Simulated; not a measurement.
# Geometry relaxation, with input and output: GdCl3 (part 1 of 2)

- system: GdCl3 (P6₃/m, 8 atoms in the cell)
- method: DFT, PBE, plane waves, PAW, Ueff = 6 eV on Gd f, spin-polarised

The structure derives from an entry of the Crystallography Open Database. Figures and captions count atoms from 1; the log counts them from 0 in places.

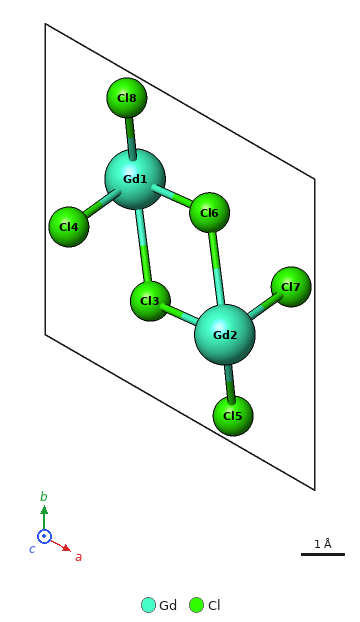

Figure 1. The input geometry (ball-and-stick view of the cell of the calculation, along the c axis; atoms are numbered from 1 in the order of the input).

Input file
```yaml
crystal:
  lattice:
    - [7.363, 0.0, 0.0]
    - [-3.6815, 6.3765450481, 0.0]
    - [0.0, 0.0, 4.105]
  atoms:
    - { symbol: Gd, position: [0.3333333333, 0.6666666667, 0.25], spin: 7.69 }
    - { symbol: Gd, position: [0.6666666667, 0.3333333333, 0.75], spin: 7.69 }
    - { symbol: Cl, position: [0.39, 0.3027, 0.25] }
    - { symbol: Cl, position: [0.0873, 0.39, 0.75] }
    - { symbol: Cl, position: [0.6973, 0.0873, 0.25] }
    - { symbol: Cl, position: [0.61, 0.6973, 0.75] }
    - { symbol: Cl, position: [0.9127, 0.61, 0.25] }
    - { symbol: Cl, position: [0.3027, 0.9127, 0.75] }
basis:
  ecutwfc: 300
  ecutrho_ratio: 4
kpoints:
  mp_grid: { grid: [4, 4, 6] }
hamiltonian:
  xc: pbe
  hubbard: { sites: [{ species: Gd, l: f, u_eff: 6.0 }] }
scf:
  occupations: { method: gaussian, width: 0.05 }
  lower_state_search: "off"
output:
  forces: true
  stress: true
  eigenvalues: true
  populations: true
magnetization:
  spin_polarized: true
relax:
  f_tol: 0.04
  max_steps: 40
  cell: { stress_tol: 0.4, fix: [volume] }
checkpoint:
  read: start.run
  write: ck
  compress: false
  write_wavefunctions: false
  write_every: 100000
```

Hardware: 4 threads of Intel Xeon @ 2.50GHz (Skylake/Cascade Lake), 12 GiB of memory available, shared host.

Command:
```bash
dft run input.yaml --threads 4 --pin off --max-ram 10240MiB --backend cpu --events-out ev --progress --plain --runs-dir out
```

What the program printed
```
Warning: basis.ecutwfc = 300 eV is below the records' recommended 420 eV, and the density's cutoff is lower with it unless basis.ecutrho_ratio is high enough to keep the records' density cutoff: compare with a run at a higher cutoff
Warning: basis.ecutrho_ratio = 4 (ecutrho = 1200 eV) is below the records' recommended 1680 eV
Warning: checkpoint.read: spin seed differs: saved c6be77456d95…, current cbfa39496c04…; the loaded state replaces the seed-built initial guess (but the starting_ns of a DFT+U solve that opens without the state's occupation matrices), so the run may converge into the producing seed's basin, or, where the symmetry group that follows from this deck's starting moments and starting_ns does not hold the saved magnetisation, lose that magnetisation at its first build. Where atoms have moved since the state was saved, this difference can also decide whether moments are moved with them. A self-consistent run of this deck without the state starts from its starting moments and, under a DFT+U term, its starting_ns
Gd: projections on atomic orbitals take those of the free atom [Kr 4d10] 4f7 5s2 5p6 5d1 6s2, of charge +0.00 (hamiltonian.pseudopotentials.projection_atoms); the dataset's partial waves leave at most 2.5e-4 of an orbital's norm unspanned inside its sphere
Cl: projections on atomic orbitals take those of the free atom [Ne] 3s2 3p5, of charge +0.00 (hamiltonian.pseudopotentials.projection_atoms); the dataset's partial waves leave at most 2.1e-7 of an orbital's norm unspanned inside its sphere
Engine: dft, x86_64-unknown-linux-gnu
Pseudopotentials: kind: paw
Pseudopotential: Gd, paw, valence charge 18, recommended cutoff 420 eV (normal), Gd.paw
Pseudopotential: Cl, paw, valence charge 7, recommended cutoff 420 eV (normal), Cl.paw
Functional definition: PBE
  parameter kappa = 0.804
  parameter beta = 0.06672455060314922
  exchange = pbe_x(kappa = kappa, mu = beta*pi^2/3)
  correlation = pbe_c(beta = beta)
Crystal: 8 atoms, lattice volume = 192.732 Å³
Basis set: ecut = 300 eV, 2243 PW (Γ), exchange–correlation on 90×90×48 points (8 copies of the dense FFT grid, shifted against one another)
Bands: 57, of which v1, the nominal top of the filled ones, is band 39 counted from 1 (38 counted from 0)
Symmetry: 12 space group operations
Space group: P63/m (ITA 176), of the structure as read, at distance tolerance 5.8e-5 Å
Magnetic group: BNS 176.143 (UNI 1373), of the structure as read, at distance tolerance 5.8e-5 Å
k-points: 16 of 96
Non-local potential: Gd, projectors of the file, l = 0: 3, l = 1: 2, l = 2: 2, l = 3: 3
Non-local potential: Cl, projectors of the file, l = 0: 2, l = 1: 2, l = 2: 2
PAW form: soft (Blöchl's): semilocal exchange-correlation on the pseudo side does not see the compensation charge
PAW one-centre angular grid: Gd, 590 points (default); XC on 64 Gauss nodes
PAW one-centre angular grid: Cl, 110 points (default); XC on 64 Gauss nodes
Initial density: read from a saved state, or passed on in memory by an earlier SCF of this step, an earlier step, the calling program or the single point that the run made first
Starting moments: Σ|m| = 15.38 μB on 2 of 8 sites; this step starts from the density that it was given
Initial wavefunctions: pseudopotential atomic-orbital guess
Functional: x = pbe(κ = 0.804, μ = 0.2195149727645171), c = pbe(β = 0.06672455060314922)
iter 1 solved again at ethr=7.87e-8 eV; its pass at ethr=3.10e-3 eV (dr2=6.14e-5 eV) is discarded
SCF iter   1: F=—  HF=-25158.536706 eV  |F-HF|=—  |Δ(HF+E_count)|=         —  Δρ=9.92e-7 (↑8.23e-7 ↓9.92e-7)  dr2=5.12e-9  dr2_m=1.33e-10  M=14.000 μB ∫|m|=14.314 μB  β_m=0.30  ethr=7.87e-8  ⟨swp⟩=4.0  Hψ=12652  notcnv=0
eigensolver tolerance schedule: the retry pair's looser diagonalisation over-reported the residual by 11983.68 of it (diagonalisation noise at 0.44 of the residual, at the tolerance the schedule requests for it); recorded, not acted on — ethr = c·dr2/N_el stays at c = 1.0e-1
preconditioner: auto → Resta (q_TF=auto, 2.346 Å⁻¹)  ε∞=4.1  [insulator: Δε(μ)=4.065 eV  Ē_g=12.973 eV  σ=0.050 eV  W_gap=1.00  n_scr=44 (ndim 8)  ℏωp=23.0 eV  f_vac=0.096  D(μ)=0.00/eV (n_scr^D=0)  ε∞_Penn≈4.1]
spin=Collinear: Resta preconditioning applied to the charge; magnetization (m = ρ↑ − ρ↓) channel mixes plain (no charge-response kernel on spin).
SCF iter   2: F=-25158.536706 eV  HF=-25158.536706 eV  |F-HF|=3.03e-9  |Δ(HF+E_count)|=   1.15e-7  Δρ=6.92e-7 (↑5.97e-7 ↓6.92e-7)  dr2=2.61e-9  dr2_m=4.28e-11  M=14.000 μB ∫|m|=14.314 μB  ethr=6.56e-12  ⟨swp⟩=8.0  Hψ=6644  notcnv=0
SCF 1 converged in 2 iterations: F = -25158.536706 eV  dr2 = 2.61e-9
  greatest PAW one-centre occupation: 1.001 electrons in one spin orbital (limit 2), on the Gd atom at site 1 (counted from 0), in its partial waves of l = 0
relax step   1: F+E_penalty+E_count = -25158.53670602 eV  Δ(F+E_penalty+E_count) = +0.000e0 eV  max|allowed force component| = 7.572e-2 eV/Å  Δτ_max = 0.0000 Å  P = +1.825 GPa  Ω = 192.732 Å³  fix = [volume]  reactions: volume +1.825 GPa  (2 SCF iters, dr2 threshold 1.00e-7 eV, accepted)
Initial density: handed on by an earlier stage of this run
Initial wavefunctions: those handed on with the density
iter 1 solved again at ethr=4.21e-6 eV; its pass at ethr=3.10e-3 eV (dr2=3.28e-3 eV) is discarded
SCF iter   1: F=—  HF=-25158.537259 eV  |F-HF|=—  |Δ(HF+E_count)|=         —  Δρ=6.54e-4 (↑6.54e-4 ↓5.99e-4)  dr2=3.16e-3  dr2_m=4.54e-5  M=14.000 μB ∫|m|=14.316 μB  β_m=0.30  ethr=4.21e-6  ⟨swp⟩=2.3  Hψ=7284  notcnv=0
preconditioner: auto → Resta (q_TF=auto, 2.346 Å⁻¹)  ε∞=4.2  [insulator: Δε(μ)=4.037 eV  Ē_g=12.937 eV  σ=0.050 eV  W_gap=1.00  n_scr=44 (ndim 8)  ℏωp=23.0 eV  f_vac=0.089  D(μ)=0.00/eV (n_scr^D=0)  ε∞_Penn≈4.2]
spin=Collinear: Resta preconditioning applied to the charge; magnetization (m = ρ↑ − ρ↓) channel mixes plain (no charge-response kernel on spin).
SCF iter   2: F=—  HF=-25158.536740 eV  |F-HF|=—  |Δ(HF+E_count)|=   5.20e-4  Δρ=4.42e-4 (↑4.42e-4 ↓4.00e-4)  dr2=1.39e-3  dr2_m=2.42e-5  M=14.000 μB ∫|m|=14.317 μB  β_m=0.58  ethr=4.05e-6  ⟨swp⟩=1.4  Hψ=2040  notcnv=0
SCF iter   3: F=—  HF=-25158.536417 eV  |F-HF|=—  |Δ(HF+E_count)|=   3.22e-4  Δρ=7.89e-5 (↑7.82e-5 ↓7.89e-5)  dr2=5.58e-5  dr2_m=5.35e-7  M=14.000 μB ∫|m|=14.318 μB  β_m=0.79  ethr=1.78e-6  ⟨swp⟩=2.0  Hψ=2400  notcnv=0
SCF iter   4: F=—  HF=-25158.536420 eV  |F-HF|=—  |Δ(HF+E_count)|=   2.31e-6  Δρ=2.67e-5 (↑2.67e-5 ↓1.90e-5)  dr2=7.35e-6  dr2_m=7.78e-8  M=14.000 μB ∫|m|=14.318 μB  β_m=0.73  ethr=7.15e-8  ⟨swp⟩=2.2  Hψ=2865  notcnv=0
SCF iter   5: F=—  HF=-25158.536419 eV  |F-HF|=—  |Δ(HF+E_count)|=   1.03e-6  Δρ=1.05e-5 (↑1.05e-5 ↓9.85e-6)  dr2=1.18e-6  dr2_m=1.48e-8  M=14.000 μB ∫|m|=14.318 μB  β_m=0.86  ethr=9.42e-9  ⟨swp⟩=2.4  Hψ=3123  notcnv=0
SCF iter   6: F=-25158.536419 eV  HF=-25158.536419 eV  |F-HF|=1.08e-7  |Δ(HF+E_count)|=   5.02e-7  Δρ=3.15e-6 (↑3.15e-6 ↓2.71e-6)  dr2=1.61e-7  dr2_m=4.16e-10  M=14.000 μB ∫|m|=14.318 μB  ethr=4.59e-10  ⟨swp⟩=6.2  Hψ=6452  notcnv=0
SCF 2 converged in 6 iterations: F = -25158.536419 eV  dr2 = 1.61e-7
relax step   2: F+E_penalty+E_count = -25158.53641924 eV  Δ(F+E_penalty+E_count) = +2.868e-4 eV  max|allowed force component| = 7.944e-2 eV/Å  Δτ_max = 0.0271 Å  P = +1.231 GPa  Ω = 192.732 Å³  energy of the carried Pulay correction = +1.799e-15 eV  fix = [volume]  (6 SCF iters, dr2 threshold 3.58e-7 eV, rejected (line search))
iter 1 solved again at ethr=1.11e-6 eV; its pass at ethr=3.10e-3 eV (dr2=8.65e-4 eV) is discarded
SCF iter   1: F=—  HF=-25158.539927 eV  |F-HF|=—  |Δ(HF+E_count)|=         —  Δρ=3.31e-4 (↑3.31e-4 ↓3.00e-4)  dr2=8.31e-4  dr2_m=4.72e-6  M=14.000 μB ∫|m|=14.316 μB  β_m=0.30  ethr=1.11e-6  ⟨swp⟩=2.5  Hψ=7211  notcnv=0
preconditioner: auto → Resta (q_TF=auto, 2.346 Å⁻¹)  ε∞=4.2  [insulator: Δε(μ)=4.051 eV  Ē_g=12.951 eV  σ=0.050 eV  W_gap=1.00  n_scr=44 (ndim 8)  ℏωp=23.0 eV  f_vac=0.094  D(μ)=0.00/eV (n_scr^D=0)  ε∞_Penn≈4.2]
spin=Collinear: Resta preconditioning applied to the charge; magnetization (m = ρ↑ − ρ↓) channel mixes plain (no charge-response kernel on spin).
SCF iter   2: F=—  HF=-25158.539787 eV  |F-HF|=—  |Δ(HF+E_count)|=   1.39e-4  Δρ=2.23e-4 (↑2.23e-4 ↓2.00e-4)  dr2=3.67e-4  dr2_m=2.58e-6  M=14.000 μB ∫|m|=14.316 μB  β_m=0.58  ethr=1.07e-6  ⟨swp⟩=1.3  Hψ=1986  notcnv=0
SCF iter   3: F=—  HF=-25158.539699 eV  |F-HF|=—  |Δ(HF+E_count)|=   8.86e-5  Δρ=4.06e-5 (↑3.95e-5 ↓4.06e-5)  dr2=1.43e-5  dr2_m=7.07e-8  M=14.000 μB ∫|m|=14.316 μB  β_m=0.79  ethr=4.71e-7  ⟨swp⟩=2.0  Hψ=2400  notcnv=0
SCF iter   4: F=—  HF=-25158.539703 eV  |F-HF|=—  |Δ(HF+E_count)|=   3.74e-6  Δρ=1.47e-5 (↑1.47e-5 ↓1.03e-5)  dr2=2.28e-6  dr2_m=2.33e-8  M=14.000 μB ∫|m|=14.316 μB  β_m=0.72  ethr=1.83e-8  ⟨swp⟩=2.1  Hψ=2875  notcnv=0
SCF iter   5: F=—  HF=-25158.539701 eV  |F-HF|=—  |Δ(HF+E_count)|=   1.44e-6  Δρ=5.35e-6 (↑5.35e-6 ↓5.19e-6)  dr2=3.31e-7  dr2_m=2.45e-9  M=14.000 μB ∫|m|=14.316 μB  β_m=0.86  ethr=2.92e-9  ⟨swp⟩=2.3  Hψ=3008  notcnv=0
SCF iter   6: F=—  HF=-25158.539701 eV  |F-HF|=—  |Δ(HF+E_count)|=   1.14e-7  Δρ=1.75e-6 (↑1.75e-6 ↓1.53e-6)  dr2=4.35e-8  dr2_m=1.03e-10  M=14.000 μB ∫|m|=14.316 μB  β_m=0.93  ethr=4.24e-10  ⟨swp⟩=2.0  Hψ=2595  notcnv=0
SCF iter   7: F=-25158.539701 eV  HF=-25158.539701 eV  |F-HF|=2.76e-9  |Δ(HF+E_count)|=   2.63e-8  Δρ=5.28e-7 (↑5.13e-7 ↓5.28e-7)  dr2=3.21e-9  dr2_m=9.24e-12  M=14.000 μB ∫|m|=14.316 μB  ethr=6.56e-12  ⟨swp⟩=3.3  Hψ=6228  notcnv=0
SCF 3 converged in 7 iterations: F = -25158.539701 eV  dr2 = 3.21e-9
relax step   3: F+E_penalty+E_count = -25158.53970139 eV  Δ(F+E_penalty+E_count) = -2.995e-3 eV  max|allowed force component| = 1.209e-3 eV/Å  Δτ_max = 0.0133 Å  P = +1.529 GPa  Ω = 192.732 Å³  energy of the carried Pulay correction = +1.745e-13 eV  fix = [volume]  reactions: volume +1.529 GPa  (7 SCF iters, accepted)
Initial wavefunctions: pseudopotential atomic-orbital guess (no wavefunctions were taken with the density)
iter 1 solved again at ethr=7.82e-8 eV; its pass at ethr=3.10e-3 eV (dr2=6.10e-5 eV) is discarded
SCF iter   1: F=—  HF=-25158.539655 eV  |F-HF|=—  |Δ(HF+E_count)|=         —  Δρ=1.80e-5 (↑1.80e-5 ↓1.66e-5)  dr2=8.44e-8  dr2_m=3.94e-8  M=14.000 μB ∫|m|=14.316 μB  β_m=0.30  ethr=7.82e-8  ⟨swp⟩=3.9  Hψ=12699  notcnv=0
preconditioner: auto → Resta (q_TF=auto, 2.346 Å⁻¹)  ε∞=4.2  [insulator: Δε(μ)=4.052 eV  Ē_g=12.953 eV  σ=0.050 eV  W_gap=1.00  n_scr=44 (ndim 8)  ℏωp=23.0 eV  f_vac=0.094  D(μ)=0.00/eV (n_scr^D=0)  ε∞_Penn≈4.2]
spin=Collinear: Resta preconditioning applied to the charge; magnetization (m = ρ↑ − ρ↓) channel mixes plain (no charge-response kernel on spin).
SCF iter   2: F=—  HF=-25158.539683 eV  |F-HF|=—  |Δ(HF+E_count)|=   2.80e-5  Δρ=1.27e-5 (↑1.27e-5 ↓1.17e-5)  dr2=4.15e-8  dr2_m=2.11e-8  M=14.000 μB ∫|m|=14.316 μB  β_m=0.65  ethr=1.08e-10  ⟨swp⟩=2.2  Hψ=2903  notcnv=0
SCF iter   3: F=-25158.539713 eV  HF=-25158.539713 eV  |F-HF|=3.43e-9  |Δ(HF+E_count)|=   3.01e-5  Δρ=4.85e-7 (↑4.85e-7 ↓4.55e-7)  dr2=1.08e-9  dr2_m=1.47e-10  M=14.000 μB ∫|m|=14.316 μB  ethr=6.56e-12  ⟨swp⟩=4.9  Hψ=7089  notcnv=0
SCF 4 converged in 3 iterations: F = -25158.539713 eV  dr2 = 1.08e-9
relax step   4: F+E_penalty+E_count = -25158.53971346 eV  Δ(F+E_penalty+E_count) = -1.207e-5 eV  max|allowed force component| = 1.233e-3 eV/Å  Δτ_max = 0.0000 Å  P = +1.530 GPa  Ω = 192.732 Å³  fix = [volume]  reactions: volume +1.530 GPa  stress off target by 4.92e-3 GPa on what of the cell is left free  SCF on the basis re-selected at this cell (its energy is not comparable with the rows above)  (3 SCF iters)
```

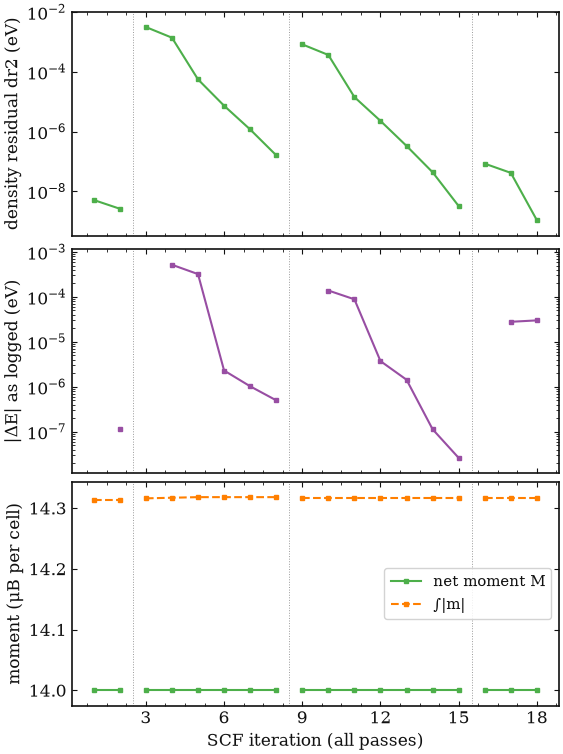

Figure 2. Convergence of the self-consistent field: density residual dr2, size of the energy change and magnetic moment against the SCF iteration. The dotted lines part the SCF passes of the relaxation: geometry steps, rejected trials and re-solves on a re-selected basis. The passes take 2, 6, 7 and 3 iterations. The net moment stays at 14.0 μB per cell.

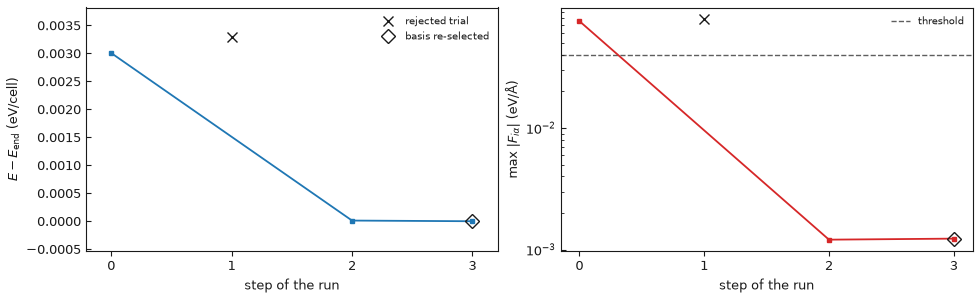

Figure 3. Progress of the relaxation, step by step (the first geometry is step 0 here and step 1 in the log). The largest moves relative to the cell, 0.013 Å, are those of Cl3, Cl4, Cl5, Cl6, Cl7 and Cl8. Gd stays in place. Among the contacts that change: Gd1–Cl4 2.820 → 2.826 Å, Gd1–Cl3 2.911 → 2.916 Å. The space group stays P6_3/m (No. 176). The energy falls by 3.0 meV per cell of the calculation in 2 geometry steps. The largest force component goes from 0.076 to 0.0012 eV/Å. Pressure: 1.83 GPa at the start and 1.53 GPa at the end. The line search rejected the trial step at point 1 (counted from 0) and went back. A last SCF at the same geometry on a re-selected plane-wave basis shifts the energy by next to nothing (0.0 meV per cell of the calculation). (Atoms are counted from 1 in the order of the input.)

Timing: the run behind this (8 atoms in its input) took 15 s of wall time on 4 threads of Intel Xeon Platinum 8259CL (Skylake/Cascade Lake). The machine was shared, and the program was a development build.
